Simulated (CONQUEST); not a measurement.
# Energy of LaS along an even scaling of the cell

System: LaS (4 atoms in the cell).
Method: Kohn-Sham DFT of a periodic cell, PBE, PseudoDojo NC PBE, no spin polarisation (CONQUEST 1.3).

The 7 runs differ only in the geometry, by an even scaling of the cell at fixed fractional positions. The structure derives from an entry of the Crystallography Open Database.

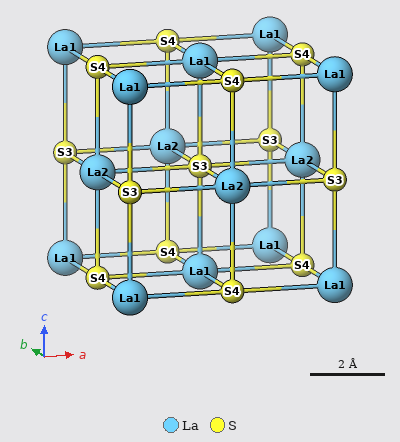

Figure 1. The structure of run 4 (ball-and-stick view of the cell 2 times as large as that of the calculation, set on its symmetry axes, seen slightly off an axis; atoms are numbered from 1 in the order of the input).

## Input of run 4
```
IO.Title LaS
IO.Coordinates coords.dat
IO.FractionalAtomicCoords T
IO.Iprint 2
IO.Iprint_init 1
General.NumberOfSpecies 2
General.PseudopotentialType hamann
AtomMove.TypeOfRun static
AtomMove.FullStress T
Grid.PointsAlongX 40
Grid.PointsAlongY 40
Grid.PointsAlongZ 60
DM.SolutionMethod diagon
Diag.MPMesh T
Diag.GammaCentred T
Diag.MPMeshX 7
Diag.MPMeshY 7
Diag.MPMeshZ 5
Diag.kT 0.00183747
minE.SCTolerance 1e-6
SC.MaxIters 100
IO.AtomChargeOutput T
%block ChemicalSpeciesLabel
1 138.910 La
2 32.070 S
%endblock
```

Command:
```bash
Conquest
```

Lattice vectors (Å) and fractional positions of run 4:
```
   4.139403    0.000000    0.000000
   0.000000    4.139403    0.000000
   0.000000    0.000000    5.854000
La  0.000000  0.000000  0.000000
La  0.500000  0.500000  0.500000
S   0.000000  0.000000  0.500000
S   0.500000  0.500000  0.000000
```

Run 5 has the same physical settings and fractional positions; its lattice vectors (Å) are:
```
   4.166817    0.000000    0.000000
   0.000000    4.166817    0.000000
   0.000000    0.000000    5.892769
```

## Results, with one run withheld

```csv
run,volume per atom (Å³),"free energy per atom, from the lowest run given (meV)",pressure (GPa)
1,23.572,93.81,11.52
2,24.074,61.81,8.85
3,24.575,38.18,6.43
4,25.077,20.63,4.76
5,25.578,?,?
6,26.080,1.50,1.32
7,26.581,0.00,−0.30
```

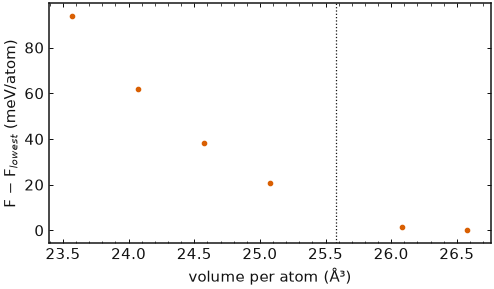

Figure 2. Free energy per atom of the runs given; the dotted line marks run 5.

Estimate the energy of run 5 from the others.

A cubic polynomial in V^(−2/3) (the Birch–Murnaghan form), fitted to the 6 runs given, misses them by at most 0.38 meV per atom. With x = V^(−2/3) − 0.11710 Å⁻², it reads F = 24.078 + 10251 x + 1.1024e+06 x² + 3.9212e+06 x³ (meV per atom). At run 5 it gives 8.51 meV per atom, and the run itself gives 8.24. The slope of the fit gives a pressure −dF/dV of 2.93 GPa there, and the run prints 3.08 GPa. The two needn't agree exactly: the fit is approximate, and the printed stress is taken on a finite basis. The fit has its minimum at 26.562 Å³ per atom, where V d²F/dV² gives 70.8 GPa: the bulk modulus at this level, since symmetry fixes the shape and the positions.

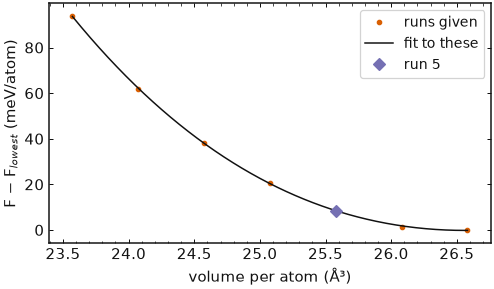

Figure 3. The fit and the withheld run.

## Some lines of the output (run 5)
```
[...]
          DFT Total Energy                 :       -92.515964282846554 Ha
          Free Energy (E-TS)               :       -92.536787557251998 Ha
          DFT Total Energy                 :       -92.533528178115787 Ha
          Free Energy (E-TS)               :       -92.535780578968016 Ha
          DFT Total Energy                 :       -92.535322202694388 Ha
          Free Energy (E-TS)               :       -92.535847651452826 Ha
          DFT Total Energy                 :       -92.535328794289626 Ha
          Free Energy (E-TS)               :       -92.535845877931649 Ha
          DFT Total Energy                 :       -92.535329688729661 Ha
          Free Energy (E-TS)               :       -92.535845788210807 Ha
          DFT Total Energy                 :       -92.535330003158066 Ha
      | Free Energy as E-TS      =       -92.535845788210807 Ha
      |* DFT total energy        =       -92.535330003158066 Ha
    force: Average pressure:      3.07743132 GPa
```

Notes: With a small basis of atomic orbitals these values can differ much from converged plane-wave results.

Time and hardware: 7 timed runs behind this (PBE equation of state) took 60 to 71 s of wall time each (median 65 s), on one thread of Intel Xeon Platinum 8488C (Sapphire Rapids). The hosts were shared with other jobs.
